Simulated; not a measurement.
# Mg$_{2}$MnCo$_{3}$S$_{8}$: field-gradient calculation (part 1 of 2)

- system: Mg$_{2}$MnCo$_{3}$S$_{8}$ (R-3m, 14 atoms in the cell)
- method: DFT, RPBE, plane waves, PAW, Ueff = 4 eV on Co d, spin-polarised

The structure derives from a Materials Project entry. Figures and captions count atoms from 1; the log counts them from 0 in places.

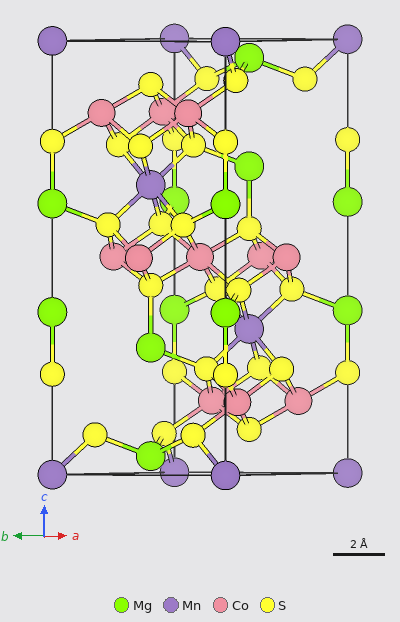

Fig. 1: The structure (ball-and-stick view of the cell 3 times as large as that of the calculation, set on its symmetry axes, seen at an oblique angle). An atom can appear more than once, as a periodic image. Near neighbours in the periodic cell (some may lie outside the picture): Mg has 4 S at 2.44 to 2.45 Å; Mn has 6 S at 2.34 Å; Co has 6 S at 2.29 to 2.30 Å; S has 2 Co at 2.29 Å, 1 Mg at 2.44 Å and 1 Mn at 2.34 Å; S has 3 Co at 2.30 Å and 1 Mg at 2.45 Å.

The input
```yaml
crystal:
  lattice:
    - [3.4989144414, 2.0200991946, 5.6867582926]
    - [-3.4989144414, 2.0200991946, 5.6867582926]
    - [0.0, -4.0401983892, 5.6867582926]
  atoms:
    - { symbol: Mg, position: [0.37489067, 0.37489067, 0.37489067] }
    - { symbol: Mg, position: [0.62510933, 0.62510933, 0.62510933] }
    - { symbol: Mn, position: [0.0, 0.0, 0.0], spin: 4.0 }
    - { symbol: Co, position: [0.0, 0.0, 0.5], spin: 4.0 }
    - { symbol: Co, position: [0.0, 0.5, 0.0], spin: 4.0 }
    - { symbol: Co, position: [0.5, 0.0, 0.0], spin: 4.0 }
    - { symbol: S, position: [0.2358025, 0.2358025, 0.802383] }
    - { symbol: S, position: [0.7641975, 0.197617, 0.7641975] }
    - { symbol: S, position: [0.768458, 0.768458, 0.768458] }
    - { symbol: S, position: [0.197617, 0.7641975, 0.7641975] }
    - { symbol: S, position: [0.231542, 0.231542, 0.231542] }
    - { symbol: S, position: [0.802383, 0.2358025, 0.2358025] }
    - { symbol: S, position: [0.7641975, 0.7641975, 0.197617] }
    - { symbol: S, position: [0.2358025, 0.802383, 0.2358025] }
magnetization:
  spin_polarized: true
kpoints:
  mp_grid: { grid: [6, 6, 6] }
scf:
  occupations: { method: fermi_dirac, width: 0.05 }
hamiltonian:
  xc: rpbe
  pseudopotentials: { kind: paw }
  hubbard: { sites: [{ species: Co, l: d, u_eff: 4.0 }], double_counting: amf }
output:
  forces: true
  stress: true
  populations: true
  efg:
    quadrupole_moments_barn: { Mg: 0.1994, Mn: 0.33, Co: 0.42, S: -0.0694 }
    contact_densities: true
```

Hardware: 1 thread of Intel Xeon @ 2.50GHz (Skylake/Cascade Lake), 189 GiB of memory available, shared host.

Command:
```bash
dft run input.yaml --threads 1 --pin off --max-ram 3072MiB --backend cpu --events-out ev --progress --plain --runs-dir out
```

The program's output
```
Mg: projections on atomic orbitals take those of the free atom [He] 2s2 2p6 3s2, of charge +0.00 (hamiltonian.pseudopotentials.projection_atoms); the dataset's partial waves leave at most 2.0e-8 of an orbital's norm unspanned inside its sphere
Mn: projections on atomic orbitals take those of the free atom [Ne] 3s2 3p6 3d5 4s2, of charge +0.00 (hamiltonian.pseudopotentials.projection_atoms); the dataset's partial waves leave at most 9.0e-7 of an orbital's norm unspanned inside its sphere
Co: projections on atomic orbitals take those of the free atom [Ne] 3s2 3p6 3d7 4s2, of charge +0.00 (hamiltonian.pseudopotentials.projection_atoms); the dataset's partial waves leave at most 1.4e-6 of an orbital's norm unspanned inside its sphere
S: projections on atomic orbitals take those of the free atom [Ne] 3s2 3p4, of charge +0.00 (hamiltonian.pseudopotentials.projection_atoms); the dataset's partial waves leave at most 1.6e-7 of an orbital's norm unspanned inside its sphere
Engine: dft, x86_64-unknown-linux-gnu
Pseudopotentials: kind: paw
Pseudopotential: Mg, paw, valence charge 10, recommended cutoff 420 eV (normal), Mg.paw
Pseudopotential: Mn, paw, valence charge 15, recommended cutoff 420 eV (normal), Mn.paw
Pseudopotential: Co, paw, valence charge 17, recommended cutoff 420 eV (normal), Co.paw
Pseudopotential: S, paw, valence charge 6, recommended cutoff 420 eV (normal), S.paw
Functional definition: RPBE
  parameter kappa = 0.804
  parameter beta = 0.06672455060314922
  exchange = rpbe_x(kappa = kappa, mu = beta*pi^2/3)
  correlation = pbe_c(beta = beta)
Crystal: 14 atoms, lattice volume = 241.169 Å³
Basis set: ecut = 420 eV, 4687 PW (Γ), exchange–correlation on 96×96×96 points (8 copies of the dense FFT grid, shifted against one another)
Bands: 90, of which v1, the nominal top of the filled ones, is band 67 counted from 1 (66 counted from 0)
Symmetry: 12 space group operations
Space group: R-3m (ITA 166), of the structure as read, at distance tolerance 6.2e-5 Å
Magnetic group: BNS 166.97 (UNI 1327), of the structure as read, at distance tolerance 6.2e-5 Å
k-points: 32 of 216
Non-local potential: Mg, projectors of the file, l = 0: 3, l = 1: 2, l = 2: 1
Non-local potential: Mn, projectors of the file, l = 0: 3, l = 1: 2, l = 2: 3, l = 3: 1
Non-local potential: Co, projectors of the file, l = 0: 3, l = 1: 2, l = 2: 3, l = 3: 1
Non-local potential: S, projectors of the file, l = 0: 2, l = 1: 2, l = 2: 2
PAW form: soft (Blöchl's): semilocal exchange-correlation on the pseudo side does not see the compensation charge
PAW frozen core: Mg, regenerated for the run's functional, and the local potential with it (the file was generated under x = pbe(κ = 0.804, μ = 0.2195149727645171), c = pbe(β = 0.06672455060314922))
PAW frozen core: Mn, regenerated for the run's functional, and the local potential with it (the file was generated under x = pbe(κ = 0.804, μ = 0.2195149727645171), c = pbe(β = 0.06672455060314922))
PAW frozen core: Co, regenerated for the run's functional, and the local potential with it (the file was generated under x = pbe(κ = 0.804, μ = 0.2195149727645171), c = pbe(β = 0.06672455060314922))
PAW frozen core: S, regenerated for the run's functional, and the local potential with it (the file was generated under x = pbe(κ = 0.804, μ = 0.2195149727645171), c = pbe(β = 0.06672455060314922))
PAW one-centre angular grid: Mg, 110 points (default); XC on 64 Gauss nodes
PAW one-centre angular grid: Mn, 590 points (default); XC on 64 Gauss nodes
PAW one-centre angular grid: Co, 590 points (default); XC on 64 Gauss nodes
PAW one-centre angular grid: S, 110 points (default); XC on 64 Gauss nodes
Initial density: superposition of atomic densities (chi_scale 0.1, normalization cell, long waves kept (reshape's long-wave potential 0.08 eV rms))
Starting moments: Σ|m| = 16 μB on 4 of 14 sites
Initial wavefunctions: pseudopotential atomic-orbital guess
Functional: x = rpbe, c = pbe(β = 0.06672455060314922)
SCF iter   1: F=—  HF=-30409.953156 eV  |F-HF|=—  |Δ(HF+E_count)|=         —  Δρ=1.95e-1 (↑1.01e-1 ↓1.95e-1)  dr2=2.02e2  dr2_m=2.10e1  M=7.769 μB ∫|m|=8.778 μB  β_m=0.30  ethr=3.10e-3  ⟨swp⟩=5.8  Hψ=21623  notcnv=0  defer=227
preconditioner: auto → Kerker (q_TF=auto, 2.474 Å⁻¹)  [metal: Δε(μ)=0.003 eV  Ē_g=9.468 eV  σ=0.050 eV  W_gap=0.02  n_scr=58 (ndim 8)  ℏωp=22.2 eV  f_vac=0.000  D(μ)=19.60/eV (n_scr^D=258)]
spin=Collinear: Kerker preconditioning applied to the charge; magnetization (m = ρ↑ − ρ↓) channel mixes plain (no charge-response kernel on spin).
SCF iter   2: F=—  HF=-30414.170069 eV  |F-HF|=—  |Δ(HF+E_count)|=    4.22e0  Δρ=2.11e-1 (↑1.85e-1 ↓2.11e-1)  dr2=2.30e2  dr2_m=3.81e1  M=3.999 μB ∫|m|=4.437 μB  β_m=0.30  ethr=3.10e-3  ⟨swp⟩=4.3  Hψ=15891  notcnv=0  defer=679
SCF iter   3: F=—  HF=-30401.219536 eV  |F-HF|=—  |Δ(HF+E_count)|=    1.30e1  Δρ=8.81e-2 (↑8.45e-2 ↓8.81e-2)  dr2=3.80e0  dr2_m=1.53e1  M=3.919 μB ∫|m|=6.424 μB  β_m=0.30  ethr=3.10e-3  ⟨swp⟩=4.0  Hψ=12230  notcnv=0  defer=896
SCF iter   4: F=—  HF=-30402.751610 eV  |F-HF|=—  |Δ(HF+E_count)|=    1.53e0  Δρ=8.63e-2 (↑8.63e-2 ↓7.16e-2)  dr2=5.11e0  dr2_m=1.29e1  M=2.471 μB ∫|m|=5.650 μB  β_m=0.30  ethr=2.83e-3  ⟨swp⟩=2.7  Hψ=9366  notcnv=0  defer=731
SCF iter   5: F=—  HF=-30404.400583 eV  |F-HF|=—  |Δ(HF+E_count)|=    1.65e0  Δρ=7.31e-2 (↑4.68e-2 ↓7.31e-2)  dr2=9.79e0  dr2_m=6.64e0  M=3.998 μB ∫|m|=6.140 μB  β_m=0.30  ethr=2.83e-3  ⟨swp⟩=3.1  Hψ=8285  notcnv=0  defer=725
SCF iter   6: F=—  HF=-30404.888872 eV  |F-HF|=—  |Δ(HF+E_count)|=   4.88e-1  Δρ=4.97e-2 (↑4.93e-2 ↓4.97e-2)  dr2=1.08e0  dr2_m=5.24e0  M=2.475 μB ∫|m|=5.374 μB  β_m=0.30  ethr=2.83e-3  ⟨swp⟩=2.0  Hψ=7387  notcnv=0  defer=730
SCF iter   7: F=—  HF=-30405.574344 eV  |F-HF|=—  |Δ(HF+E_count)|=   6.85e-1  Δρ=5.17e-2 (↑5.17e-2 ↓3.51e-2)  dr2=3.20e0  dr2_m=3.66e0  M=2.095 μB ∫|m|=4.898 μB  β_m=0.30  ethr=8.04e-4  ⟨swp⟩=2.0  Hψ=6330  notcnv=0  defer=735
SCF iter   8: F=—  HF=-30405.834324 eV  |F-HF|=—  |Δ(HF+E_count)|=   2.60e-1  Δρ=3.09e-2 (↑2.56e-2 ↓3.09e-2)  dr2=8.04e-2  dr2_m=1.75e0  M=2.608 μB ∫|m|=4.936 μB  β_m=0.30  ethr=8.04e-4  ⟨swp⟩=2.6  Hψ=9319  notcnv=0  defer=735
Mixer restart at iter 8: flushing history
spin-set hold released at iteration 8 (site moments contracting): the magnetisation degrees of freedom join the quasi-Newton model from the next iteration; the mixer history was flushed
SCF iter   9: F=—  HF=-30406.028467 eV  |F-HF|=—  |Δ(HF+E_count)|=   1.94e-1  Δρ=2.79e-2 (↑2.79e-2 ↓2.16e-2)  dr2=4.25e-1  dr2_m=1.30e0  M=2.300 μB ∫|m|=4.605 μB  β_m=0.65  ethr=6.00e-5  ⟨swp⟩=2.0  Hψ=9764  notcnv=0  defer=725
SCF iter  10: F=—  HF=-30406.410637 eV  |F-HF|=—  |Δ(HF+E_count)|=   3.82e-1  Δρ=2.94e-2 (↑9.49e-3 ↓2.94e-2)  dr2=3.78e0  dr2_m=2.52e-1  M=3.309 μB ∫|m|=4.785 μB  β_m=0.65  ethr=6.00e-5  ⟨swp⟩=3.0  Hψ=10644  notcnv=0  defer=725
SCF iter  11: F=—  HF=-30406.441540 eV  |F-HF|=—  |Δ(HF+E_count)|=   3.09e-2  Δρ=1.43e-2 (↑6.02e-3 ↓1.43e-2)  dr2=8.54e-1  dr2_m=5.52e-2  M=2.117 μB ∫|m|=3.746 μB  β_m=0.48  ethr=6.00e-5  ⟨swp⟩=3.1  Hψ=11923  notcnv=0  defer=705
SCF iter  12: F=—  HF=-30406.368188 eV  |F-HF|=—  |Δ(HF+E_count)|=   7.34e-2  Δρ=4.79e-3 (↑4.79e-3 ↓3.45e-3)  dr2=3.20e-2  dr2_m=3.04e-2  M=2.229 μB ∫|m|=3.684 μB  β_m=0.74  ethr=6.00e-5  ⟨swp⟩=2.8  Hψ=10280  notcnv=0  defer=705
SCF iter  13: F=—  HF=-30406.438046 eV  |F-HF|=—  |Δ(HF+E_count)|=   6.99e-2  Δρ=4.30e-3 (↑1.19e-3 ↓4.30e-3)  dr2=3.22e-2  dr2_m=1.43e-2  M=2.072 μB ∫|m|=3.052 μB  β_m=0.87  ethr=2.39e-5  ⟨swp⟩=2.3  Hψ=10852  notcnv=0  defer=681
SCF iter  14: F=—  HF=-30406.473248 eV  |F-HF|=—  |Δ(HF+E_count)|=   3.52e-2  Δρ=4.38e-3 (↑1.04e-3 ↓4.38e-3)  dr2=5.51e-2  dr2_m=8.91e-3  M=2.029 μB ∫|m|=2.823 μB  β_m=0.37  ethr=2.39e-5  ⟨swp⟩=2.1  Hψ=8060  notcnv=0  defer=677
SCF iter  15: F=—  HF=-30406.485678 eV  |F-HF|=—  |Δ(HF+E_count)|=   1.24e-2  Δρ=3.62e-3 (↑1.45e-3 ↓3.62e-3)  dr2=4.56e-2  dr2_m=9.06e-3  M=2.019 μB ∫|m|=3.075 μB  β_m=0.97  ethr=2.39e-5  ⟨swp⟩=1.9  Hψ=6731  notcnv=0  defer=677
SCF iter  16: F=—  HF=-30406.496605 eV  |F-HF|=—  |Δ(HF+E_count)|=   1.09e-2  Δρ=4.38e-3 (↑1.27e-3 ↓4.38e-3)  dr2=9.02e-2  dr2_m=6.63e-3  M=2.023 μB ∫|m|=3.263 μB  β_m=0.64  ethr=2.39e-5  ⟨swp⟩=2.0  Hψ=8938  notcnv=0  defer=671
SCF iter  17: F=—  HF=-30406.493632 eV  |F-HF|=—  |Δ(HF+E_count)|=   2.97e-3  Δρ=2.65e-3 (↑2.65e-3 ↓2.27e-3)  dr2=3.70e-2  dr2_m=5.29e-3  M=2.025 μB ∫|m|=3.701 μB  β_m=0.99  ethr=2.39e-5  ⟨swp⟩=2.3  Hψ=10116  notcnv=0  defer=671
SCF iter  18: F=—  HF=-30406.494205 eV  |F-HF|=—  |Δ(HF+E_count)|=   5.73e-4  Δρ=1.81e-3 (↑1.81e-3 ↓1.50e-3)  dr2=1.54e-2  dr2_m=2.77e-3  M=2.028 μB ∫|m|=3.617 μB  β_m=1.00  ethr=2.39e-5  ⟨swp⟩=1.7  Hψ=6329  notcnv=0  defer=613
SCF iter  19: F=—  HF=-30406.494798 eV  |F-HF|=—  |Δ(HF+E_count)|=   5.93e-4  Δρ=8.39e-4 (↑4.62e-4 ↓8.39e-4)  dr2=3.44e-3  dr2_m=2.90e-4  M=2.044 μB ∫|m|=3.461 μB  β_m=1.00  ethr=1.15e-5  ⟨swp⟩=2.0  Hψ=6207  notcnv=0  defer=613
SCF iter  20: F=—  HF=-30406.494773 eV  |F-HF|=—  |Δ(HF+E_count)|=   2.51e-5  Δρ=3.85e-4 (↑2.44e-4 ↓3.85e-4)  dr2=9.00e-4  dr2_m=2.91e-5  M=2.040 μB ∫|m|=3.470 μB  β_m=1.00  ethr=2.57e-6  ⟨swp⟩=1.3  Hψ=5151  notcnv=0  defer=613
SCF iter  21: F=—  HF=-30406.494741 eV  |F-HF|=—  |Δ(HF+E_count)|=   3.15e-5  Δρ=1.42e-4 (↑8.08e-5 ↓1.42e-4)  dr2=9.80e-5  dr2_m=7.75e-6  M=2.038 μB ∫|m|=3.485 μB  β_m=1.00  ethr=6.72e-7  ⟨swp⟩=1.9  Hψ=5314  notcnv=0  defer=613
SCF iter  22: F=—  HF=-30406.494550 eV  |F-HF|=—  |Δ(HF+E_count)|=   1.91e-4  Δρ=7.80e-5 (↑3.83e-5 ↓7.80e-5)  dr2=2.85e-5  dr2_m=2.32e-6  M=2.039 μB ∫|m|=3.491 μB  β_m=1.00  ethr=7.31e-8  ⟨swp⟩=2.2  Hψ=6597  notcnv=0  defer=613
SCF iter  23: F=—  HF=-30406.494554 eV  |F-HF|=—  |Δ(HF+E_count)|=   3.88e-6  Δρ=2.77e-5 (↑2.77e-5 ↓1.74e-5)  dr2=2.15e-6  dr2_m=5.63e-7  M=2.039 μB ∫|m|=3.489 μB  β_m=1.00  ethr=2.13e-8  ⟨swp⟩=2.0  Hψ=7903  notcnv=0  defer=613
SCF iter  24: F=—  HF=-30406.494557 eV  |F-HF|=—  |Δ(HF+E_count)|=   3.22e-6  Δρ=1.45e-5 (↑1.34e-5 ↓1.45e-5)  dr2=1.58e-6  dr2_m=1.02e-7  M=2.039 μB ∫|m|=3.487 μB  β_m=1.00  ethr=1.60e-9  ⟨swp⟩=2.0  Hψ=7386  notcnv=0  defer=613
SCF iter  25: F=—  HF=-30406.494558 eV  |F-HF|=—  |Δ(HF+E_count)|=   7.47e-7  Δρ=8.19e-6 (↑7.22e-6 ↓8.19e-6)  dr2=4.18e-7  dr2_m=2.23e-8  M=2.039 μB ∫|m|=3.487 μB  β_m=0.99  ethr=1.18e-9  ⟨swp⟩=2.1  Hψ=6890  notcnv=0  defer=613
SCF iter  26: F=—  HF=-30406.494558 eV  |F-HF|=—  |Δ(HF+E_count)|=   2.25e-7  Δρ=8.28e-6 (↑8.28e-6 ↓7.76e-6)  dr2=4.58e-7  dr2_m=9.62e-9  M=2.039 μB ∫|m|=3.486 μB  β_m=0.99  ethr=3.12e-10  ⟨swp⟩=2.0  Hψ=8963  notcnv=0  defer=613
iter 27 met the thresholds in force, and the SCF goes on: an eigenvalue changes by 0.89 meV, over its tolerance of 0.50 meV (output.eigenvalues, Limitations)
SCF iter  27: F=-30406.494558 eV  HF=-30406.494558 eV  |F-HF|=3.18e-8  |Δ(HF+E_count)|=   8.88e-8  Δρ=3.50e-6 (↑2.95e-6 ↓3.50e-6)  dr2=6.03e-8  dr2_m=6.62e-9  M=2.039 μB ∫|m|=3.486 μB  β_m=0.89  ethr=7.46e-11  ⟨swp⟩=10.9  Hψ=29666  notcnv=0
SCF iter  28: F=-30406.494558 eV  HF=-30406.494558 eV  |F-HF|=2.45e-7  |Δ(HF+E_count)|=   9.46e-8  Δρ=7.44e-6 (↑5.13e-6 ↓7.44e-6)  dr2=3.04e-7  dr2_m=8.35e-9  M=2.039 μB ∫|m|=3.487 μB  β_m=0.95  ethr=4.50e-11  ⟨swp⟩=2.0  Hψ=9130  notcnv=0  recentre
SCF iter  29: F=-30406.494558 eV  HF=-30406.494558 eV  |F-HF|=8.91e-8  |Δ(HF+E_count)|=   6.09e-8  Δρ=3.66e-6 (↑3.24e-6 ↓3.66e-6)  dr2=9.78e-8  dr2_m=3.11e-9  M=2.039 μB ∫|m|=3.487 μB  ethr=4.50e-11  ⟨swp⟩=2.0  Hψ=16638  notcnv=0
SCF 1 converged in 29 iterations: F = -30406.494558 eV  dr2 = 9.78e-8
  greatest PAW one-centre occupation: 1.000 electrons in one spin orbital (limit 2), on the Co atom at site 5 (counted from 0), in its partial waves of l = 0
Symmetry: 6 space group operations
k-points: 40 of 216
Initial density: read from a saved state, or passed on in memory by an earlier SCF of this step, an earlier step, the calling program or the single point that the run made first
Starting moments: Σ|m| = 16 μB on 4 of 14 sites; this step starts from the density that it was given
Initial wavefunctions: those read from a saved state, or passed on in memory by an earlier step or the calling program
iter 1 solved again at ethr=7.30e-11 eV; its pass at ethr=7.46e-7 eV (dr2=9.79e-8 eV) is discarded
```

Timing: the run behind this (14 atoms in its input) needed 11 min (wall time) on one thread of Intel Xeon at 2.5 GHz (Skylake/Cascade Lake). The machine was shared, and the program was a development build.
